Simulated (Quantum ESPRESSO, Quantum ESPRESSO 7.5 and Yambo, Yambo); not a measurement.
# How the form of the self-energy moves the gap of CF (chair-type functionalised monolayer)

How much does the gap of CF (chair-type functionalised monolayer) depend on the approximation to the self-energy?

Main program and level: Quantum ESPRESSO 7.5 and Yambo 5.3.0; PBE and many-body steps on it, plane waves.

**Experimental background.**

- Gap 3 eV: optical gap from absorption onset; lower bound for the real band gap; optical absorption spectroscopy; monolayer (highly fluorinated graphene on quartz, XeF2 at 70 C) (“Fluorographene: Two Dimensional Counterpart of Teflon”, 2010, arxiv:1006.3016).

## Step 1: The starting structure

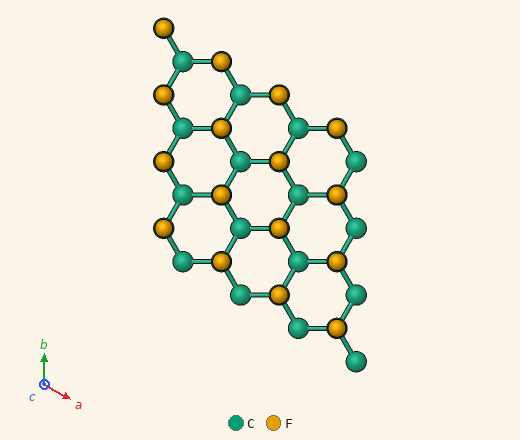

Start, viewed from above; carbon teal, fluorine orange. 4×4×1 cells are drawn.

The cell holds 4 atoms: 2 C and 2 F. Its edges and angles: a = 2.606 Å, b = 2.606 Å, c = 15.000 Å, α = 90.0°, β = 90.0°, γ = 120.0°. Vacuum lies along c.

Coordinates:

```cif
data_structure
_symmetry_space_group_name_H-M 'P 1'
_symmetry_Int_Tables_number 1
_cell_length_a 2.6063
_cell_length_b 2.6063
_cell_length_c 15.0000
_cell_angle_alpha 90.000
_cell_angle_beta 90.000
_cell_angle_gamma 120.000
_cell_volume 88.24
loop_
_atom_site_label
_atom_site_type_symbol
_atom_site_fract_x
_atom_site_fract_y
_atom_site_fract_z
_atom_site_occupancy
C1 C 0.33333 0.66667 0.51639 1
C2 C 0.66667 0.33333 0.48361 1
F3 F 0.33333 0.66667 0.60785 1
F4 F 0.66667 0.33333 0.39215 1
```

The structure was relaxed with PBE. The runs that relaxed it are not among those shown.

## Step 2: Empty states on the mesh, 9×9×1 mesh, 128 bands

This step: Quantum ESPRESSO 7.5; DFT, PBE, plane waves, norm-conserving pseudopotentials.

The sums over transitions need many empty states on a uniform mesh; this step solves for them.

Input file pw.in:

```
&control
  calculation = 'nscf'
  prefix = 'x'
  outdir = 'o'
  pseudo_dir = 'pseudo'
/
&system
  ibrav = 0
  nat = 4
  ntyp = 2
  ecutwfc = 74.0
  nbnd = 128
  force_symmorphic = .true.
/
&electrons
  conv_thr = 1e-9
  electron_maxstep = 80
  diago_full_acc = .true.
  diago_thr_init = 5e-6
/
ATOMIC_SPECIES
  C 12.011 C.upf
  F 18.998 F.upf
CELL_PARAMETERS angstrom
  2.6063234569 -0.0000000002 0.0000000000
  -1.3031617282 2.2571423242 0.0000000000
  0.0000000000 0.0000000000 15.0000000000
ATOMIC_POSITIONS crystal
  C 0.3333333333 0.6666666667 0.5163895767
  C 0.6666666667 0.3333333333 0.4836104233
  F 0.3333333333 0.6666666667 0.6078486661
  F 0.6666666667 0.3333333333 0.3921513339
K_POINTS automatic
  9 9 1 0 0 0
```

Launch:

```console
$ OMP_NUM_THREADS=1 mpirun -n 4 pw.x -nk 4 -in pw.in > pw.out
```

Log:

```text
Program PWSCF v.7.5 starts

     This program is part of the open-source Quantum ESPRESSO suite
     for quantum simulation of materials; please cite
         "P. Giannozzi et al., J. Phys.:Condens. Matter 21 395502 (2009);
         "P. Giannozzi et al., J. Phys.:Condens. Matter 29 465901 (2017);
         "P. Giannozzi et al., J. Chem. Phys. 152 154105 (2020);
     in publications or presentations arising from this work. More details at

     Atomic positions and unit cell read from directory:
     o/x.save/

     Message from routine setup:
[...]
k = 0.0000 0.2566 0.0000 (  6400 PWs)   bands (ev):

[...]
[... 4 further rows ...]
    62.5071  62.6569  63.6038  64.0213  64.2170  65.0935  65.3724  65.9436
    66.4897  66.7125  66.9255  68.0569  68.1833  68.6449  69.0780  69.0809

          k = 0.0000 0.3849 0.0000 (  6394 PWs)   bands (ev):

     [... further k-points ...]

     highest occupied, lowest unoccupied level (ev):    -2.8990    0.3004

     XML data file, pseudopotentials, collected wavefunctions

=------------------------------------------------------------------------------=
   JOB DONE.
=------------------------------------------------------------------------------=
```

Run time: 21 s. Hardware: 4 MPI ranks of Arm Neoverse V1, shared host; peak memory 0.49 GiB; 84 s of CPU time.

Numbers from this step:

```yaml
gap: 3.199 eV
k_of_the_valence_top: 0, 0, 0
k_of_the_conduction_bottom: 0, 0, 0
least_direct_gap: 3.199 eV
k_points_computed: 12
lowest_point_of_the_top_converged_band_above_the_valence_top: 70.2707 eV
```

On this mesh the gap is 3.199 eV.

The density comes from a self-consistent run that is not shown.

## Step 3: Conversion and set-up

This step: Yambo 5.3.0; conversion and set-up on PBE, plane waves, norm-conserving pseudopotentials.

The states are converted to the many-body program's format and the q mesh is built.

Launch:

```console
$ (cd o/x.save; p2y > p2y.log; mv SAVE ../..); yambo > setup.log
```

Log:

```text
 Yambo, version 5.3.0

 [02] CORE Variables Setup
 =========================

  [02.01] Unit cells
  ==================

  Cell kind             :  HCP
  Atoms in the cell     :  C  F
  number of C  atoms    :  2
  number of F  atoms    :  2

  List of atomic masses
  Mass of C     :  12.01100
  Mass of F     :  18.99800

  List of atomic coordinates    : [cc]
  C1       :  0.68692E-10   2.8436       14.638      order 1
  C2       :   2.46262   1.42179  13.70837  order 2
  F1       :  0.68692E-10   2.8436       17.230      order 3
[...]
K/Q-points units:
 rlu = crystal or reduced units; cc = cartesian coordinates; iku = interal k-units

 Q [ 1]         [rlu]:  0.000000  0.000000  0.000000
 Q [ 2]         [rlu]: -0.45175E-17  0.11111       0.0000
 Q [ 3]         [rlu]: -0.90350E-17  0.22222       0.0000
[...]
Q [ 8]         [rlu]:  0.111111  0.333333  0.000000
 Q [ 9]         [rlu]:  0.111111  0.444444  0.000000
 Q [10]         [rlu]:  0.222222  0.222222  0.000000
 Q [11]         [rlu]:  0.222222  0.333333  0.000000
 Q [12]         [rlu]:  0.333333  0.333333  0.000000

  [03.01] X indexes
  =================

   [03.01.01] Sigma indexes
   ========================

 [06] Game Over & Game summary
```

Hardware: 1 MPI rank.

## Step 4: G0W0, Godby-Needs plasmon pole

Now the one-shot GW correction: screening in the RPA, then the self-energy of the levels asked for.

This step: G0W0 on PBE, plane waves, norm-conserving pseudopotentials.

Input file gw2.in:

```
HF_and_locXC
gw0
dyson
ppa
em1d
rim_cut
rim_w
RandQpts= 3000000
RandGvec= 100 RL
CUTGeo= "slab z"
RandGvecW= 9 RL
EXXRLvcs= 74 Ry
VXCRLvcs= 296 Ry
Chimod= "HARTREE"
% BndsRnXp
 1 | 65 |
%
NGsBlkXp= 9.5 Ry
% LongDrXp
 1 | 1 | 0 |
%
% GbndRnge
 1 | 65 |
%
DysSolver= "n"
ExtendOut
PPAPntXp= 27.21138 eV
% QPkrange
 1 | 1 | 10 | 13 |
%
```

Launch:

```console
$ OMP_NUM_THREADS=1 mpirun -n 4 yambo -F gw2.in -J gw2 -C gw2 > gw2.log
```

Log:

```text
 Yambo, version 5.3.0

 [02] CORE Variables Setup
 =========================

  [... cell, symmetries and grids as in the set-up ...]

  [02.05] Energies & Occupations
  ==============================

  [X] === General ===
  [X] Electronic Temperature                        :  0.000000  0.000000 [eV K]
  [X] Bosonic    Temperature                        :  0.000000  0.000000 [eV K]
  [X] Finite Temperature mode                       : no
  [X] El. density                                   :  0.24931E+24 [cm-3]
  [X] Fermi Level                                   : -2.898976 [eV]

  [X] === Gaps and Widths ===
  [X] Conduction Band Min                           :  3.199348 [eV]
  [X] Valence Band Max                              :  0.000000 [eV]
  [X] Filled Bands                                  :  11
  [X] Empty Bands                                   :   12  128
  [X] Direct Gap                                    :  3.199348 [eV]
  [X] Direct Gap localized at k                     :  1
  [X] Indirect Gap                                  :  3.199348 [eV]
  [X] Indirect Gap between kpts                     :  1  1
  [X] Last valence band width                       :  2.952157 [eV]
  [X] 1st conduction band width                     :  5.716016 [eV]

 [03] Transferred momenta grid and indexing
 ==========================================

 IBZ Q-points                                      :  12
 BZ  Q-points                                      :   81

 K/Q-points units:
 rlu = crystal or reduced units; cc = cartesian coordinates; iku = interal k-units

 Q [ 1]         [rlu]:  0.000000  0.000000  0.000000
 Q [ 2]         [rlu]: -0.45175E-17  0.11111       0.0000
 Q [ 3]         [rlu]: -0.90350E-17  0.22222       0.0000
 Q [ 4]         [rlu]: -0.13553E-16  0.33333       0.0000
 Q [ 5]         [rlu]: -0.18070E-16  0.44444       0.0000
 Q [ 6]         [rlu]:  0.111111  0.111111  0.000000
 Q [ 7]         [rlu]:  0.111111  0.222222  0.000000
 Q [ 8]         [rlu]:  0.111111  0.333333  0.000000
 Q [ 9]         [rlu]:  0.111111  0.444444  0.000000
 Q [10]         [rlu]:  0.222222  0.222222  0.000000
 Q [11]         [rlu]:  0.222222  0.333333  0.000000
 Q [12]         [rlu]:  0.333333  0.333333  0.000000

 [04] Coloumb potential Random Integration (RIM)
 ===============================================

 Performing RIM of v_slab

  [04.01] RIM initialization
  ==========================

  * Diagonal components only detected *

  8 x (sBL volume)        :  0.041140 [a.u.]
  sBZ random points       :  3000000
  Points outside the sBZ  :  24000829
  RL volume               :  0.416547 [a.u.]
  Integrated volume       :  0.416533 [a.u.]

  [04.02] RIM integrals
  =====================

  Gamma point sphere radius             :  0.038431 [a.u.]
  Points outside the sphere             :  2398884
  [Int_sBZ(q=0) 1/q^2]*(Vol_sBZ)^(-1/3) =:  7.480254
                                 should be <:  7.795600

  Summary of Coulomb integrals for non-metallic bands |Q|[au] RIM/Bare

  Q [1] 0.100000E-4 0.959548 * Q [2] 0.163674 0.994312
  Q [6] 0.283492 1.023673 * Q [3] 0.327348 1.022967
  Q [7] 0.433041 1.017542 * Q [4] 0.491022 1.014511
  Q [10] 0.566983 1.011364 * Q [8] 0.590135 1.010547
  Q [5] 0.654696 1.008651 * Q [11] 0.713438 1.007339
  Q [9] 0.750048 1.006637 * Q [12] 0.850475 1.005177
  Non-periodic chartesian directions : none
  Optical renormalization            :  28.34589 [au]
  Polarizability dimension           : length

 [05] Coloumb potential CutOffslab
 =================================

 Cut directionsZ
 Slab Cutoff:Z
 Symmetry test passed : yes

 [WARNING] [Xp] User bands 1-65 break level degeneracy

 [06] Dipoles
 ============

  [06.01] Setup: observables and procedures
  =========================================

 [07] Dynamic Dielectric Matrix (PPA)
 ====================================

 [WR./gw2//ndb.pp]---------------------------------------------------------------
  Brillouin Zone Q/K grids (IBZ/BZ)                :   12   81   12   81
[...]
X band range                                     :    1   65
  X e/h energy range                               : -1.000000 -1.000000 [eV]
  X Time ordering                                  : R
  X Hxc Kernel                                     : HARTREE
  X Drude frequency                                :  0.000000  0.000000
  X poles                                          :  100.0000 [o/o]
  RL vectors in the sum                            :   8359
  [r,Vnl] included                                 : yes
  Field direction                                  :  0.707107E-5  0.707107E-5   0.00000
  BZ energy Double Grid                            : no
  BZ energy DbGd points                            : 0
  BZ Q point size factor                           : -1.000000
  X Optical Averaged directions                    : none

 [08] Local Exchange-Correlation + Non-Local Fock
 ================================================

 [VXC] Plane waves :   51425
 [EXS] Plane waves :   6461

 QP @ state[ 1 ] K range:  1  1
 QP @ state[ 1 ] b range:  10  13

 [xc] Functional : Perdew, Burke & Ernzerhof(X)+Perdew, Burke & Ernzerhof(C)
 [xc] LIBXC used to calculate xc functional
  PP Number of Atomic Species                      :  2
  NLCC RL compoments                               :   51425
  PP Number of Atomic Species                      :  2
  NLCC RL compoments                               :   51425

 [xc] E_xc :  -12.71787 [Ha]
      E_xc :  -25.43575 [Ry]

  Local XC kind (lXC) : Perdew, Burke & Ernzerhof(X)+Perdew, Burke & Ernzerhof(C)
  Non-Local XC kind (nlXC) : Hartree-Fock

  Corrections @ K [1] :  [eV]
 <10|nlXC|10> = -24.46793  0.11174E-16 <10|lXC|10> = -20.06072 -0.18882E-15
 <11|nlXC|11> = -24.46793  0.53866E-17 <11|lXC|11> = -20.06072 -0.18882E-15
 <12|nlXC|12> = -10.10478  0.19033E-17 <12|lXC|12> = -15.65925 -0.94408E-16
 <13|nlXC|13> = -0.649600 -0.32255E-19 <13|lXC|13> = -1.860418  0.000000

 [09] Dyson equation: Newton solver
 ==================================

  [09.01] RIM-W interpolation
  ===========================

  [WARNING] RIM-W works only for 2D semiconductors with slab cutoff
  Found compatible q grid: 2D
  q_min[ 1 ]:  0.11111      0.38563E-11   0.0000     [rlu]
   0.111111  0.055556  0.000000 [iku]
  q_min[ 2 ]:  0.87303E-11  0.11111       0.0000     [rlu]
   0.18576E-10  0.11111       0.0000     [iku]
  G-vectors :   9
  G-vectors loaded:   63
  Number of interpolated frequencies:  2

  Evaluating coefficients q = 0
  Evaluating coefficients q = 0

  [09.02] RIM-W integrals
  =======================

  8 x (sBL volume)        :  0.041140 [a.u.]
  sBZ random points       :  3000000
  Points outside the sBZ  :  24000829
  RL volume               :  0.416547 [a.u.]
  Integrated volume       :  0.416533 [a.u.]

  [09.03] RIM integrals
  =====================

  Comparison between head Wc = W - v averages: < Wc > [au] RIM-W/RIM

   < -Wc [Q = 1] > 0.125007E-1 0.688351E-5 * < -Wc [Q = 2] > 0.003039 0.002921
   < -Wc [Q = 3] > 0.619641E-3 0.609475E-3 * < -Wc [Q = 4] > 0.223720E-3 0.221574E-3
   < -Wc [Q = 5] > 0.105433E-3 0.104812E-3 * < -Wc [Q = 6] > 0.881265E-3 0.864571E-3
   < -Wc [Q = 7] > 0.309943E-3 0.306789E-3 * < -Wc [Q = 8] > 0.139833E-3 0.139004E-3
   < -Wc [Q = 9] > 0.734583E-4 0.732059E-4 * < -Wc [Q = 10] > 0.156402E-3 0.155549E-3
   < -Wc [Q = 11] > 0.852941E-4 0.850380E-4 * < -Wc [Q = 12] > 0.526494E-4 0.525721E-4

  Comparison between head Wc = W - v averages: < Wc > [au] RIM-W/RIM

   < -Wc [G = 1,G`=0] > 0.125007E-1 0.688351E-5 * < -Wc [G = 2,G`=0] >-0.001228 0.000000
   < -Wc [G = 3,G`=0] >-0.001228 0.000000 * < -Wc [G = 4,G`=0] > 0.544771E-4  0.00000
   < -Wc [G = 5,G`=0] > 0.544801E-4  0.00000 * < -Wc [G = 6,G`=0] > 0.124066E-4  0.00000
   < -Wc [G = 7,G`=0] > 0.124031E-4  0.00000 * < -Wc [G = 8,G`=0] >-0.437009E-5  0.00000
   < -Wc [G = 9,G`=0] >-0.436981E-5  0.00000

 [10] G0W0 (W PPA)
 =================

 [  GW  ] Bands range     :    1   65
 [GW/PPA] G damping       :  0.100000 [eV]

 QP @ state[ 1 ] K range:  1  1
 QP @ state[ 1 ] b range:  10  13

  Sc/G bands                                       :    1   65
  Sc/G damping                                     :  0.100000 ev
  Sc bands terminator                              : no
  Sx RL components                                 :   6461

  QP @ state[ 1 ] K range                          :  1  1
  QP @ state[ 1 ] b range                          :  10  13
  GF energies kind                                 : Perdew, Burke & Ernzerhof(X)+Perdew, Burke & Ernzerhof(C)
  GF WF`s kind                                     : Perdew, Burke & Ernzerhof(X)+Perdew, Burke & Ernzerhof(C)
  Xs energies kind                                 : Perdew, Burke & Ernzerhof(X)+Perdew, Burke & Ernzerhof(C)
  Xs WF`s kind                                     : Perdew, Burke & Ernzerhof(X)+Perdew, Burke & Ernzerhof(C)

 [14] Game Over & Game summary
```

Numbers from this step:

| Item | Value |
| --- | --- |
| G0W0 gap on the points computed | 6.942 eV |
| starting gap on the mesh | 3.199 eV |
| k of the valence top | 0, 0, 0 |
| k of the conduction bottom | 0, 0, 0 |
| least direct G0W0 gap on the computed points | 6.942 eV |
| Z at the valence top | 0.8389 |
| Z at the conduction bottom | 0.8594 |

The gap on the mesh goes from 3.20 eV to 6.94 eV, a correction of +3.74 eV.

(Part 1 of 2 ends here.)

[Paths, hosts, dates, memory and timing lines, banners, echoed tables and standing remarks are left out of the program output.]

[Logs are printed without paths, hosts, clocks, repeated set-up lines and the standing remarks that a program may print on its own settings, such as how far it seeks lower states.]

[Runs of the session that timed out or met a known fault of the program may be left out.]

[Hosts, paths, dates, database ids (printed as entryN), source tags and the programs' standing remarks are cut or masked in the printed files.]
